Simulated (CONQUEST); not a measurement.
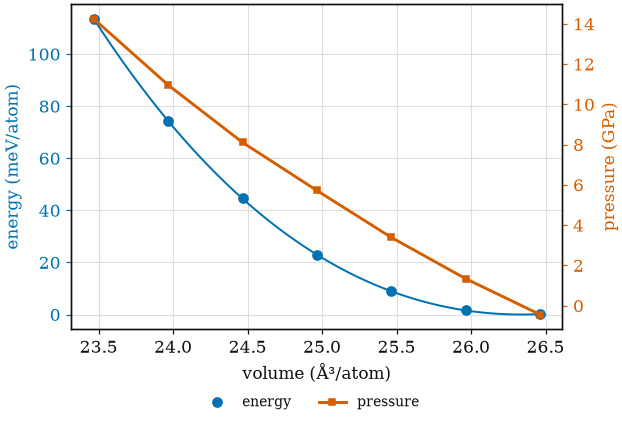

The picture above shows the energy and pressure against volume for Te₂Mo, space group P6_3/mmc (No. 194).

Cell as given: a = 3.518 Å, b = 6.094 Å, c = 13.974 Å, α = 90.00°, β = 90.00°, γ = 90.00°; 12 atoms.

Computed with CONQUEST 1.3: DFT in numerical atomic orbitals with pseudopotentials, no spin polarisation; energies at scaled volumes of the given cell, shape and fractions fixed, counted from the fit's minimum, third-order Birch-Murnaghan fit. Level: PBE.

k mesh 8×5×2; occupations Fermi–Dirac; smearing width 0.05 eV; potentials PseudoDojo NC PBE; program settings basis DZP, grid points 36,60,144.

Give the fitted equation-of-state parameters.

Answer. A third-order Birch–Murnaghan fit gives V0 = 26.34 Å³/atom, B0 = 93 GPa and B′ = 4.8.

What does the pressure do across the range?

Answer. It falls from 14.25 GPa at volume 23.47 Å³/atom to −0.44 GPa at 26.46 Å³/atom, and changes sign near 26.34 Å³/atom.

Note: shape and atomic fractions are frozen while scaling, which makes layered, chain and framework solids too stiff.

Run time: the PBE equation of state behind this needed 34 min (wall time) on one thread of Intel Xeon at 2.6 GHz (Ice Lake). The host was shared with other jobs, which can slow a run.
